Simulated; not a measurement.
# Which axis? Three views of CdMoO₄

CdMoO₄ (space group I4₁/a, No. 88), a = 5.123 Å and c = 11.022 Å. Cell and atoms were relaxed with PBEsol with D3(BJ) dispersion.

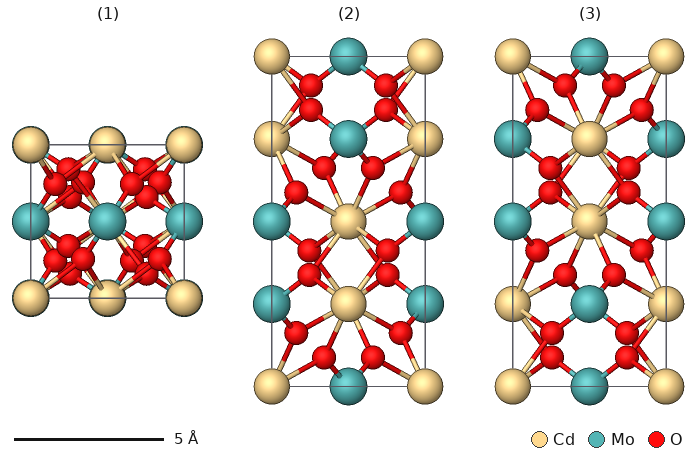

## Questions

1. Which panel looks down c?

## Answers

1. Panel (1). Down c the outline of a tetragonal cell is a square, 5.12 Å on a side. The other two show rectangles of 5.12 by 11.02 Å.

Atoms that lie behind one another merge in such a view: the 39 balls drawn show at 31 places down a, 31 places down b and 25 places down c.

The run (cell relaxation, PBEsol+D3(BJ), CdMoO4, 12 atoms, k-mesh 6×6×6, cutoff 420 eV) took 2.3 min on 4 threads of Arm Neoverse V1, shared host.
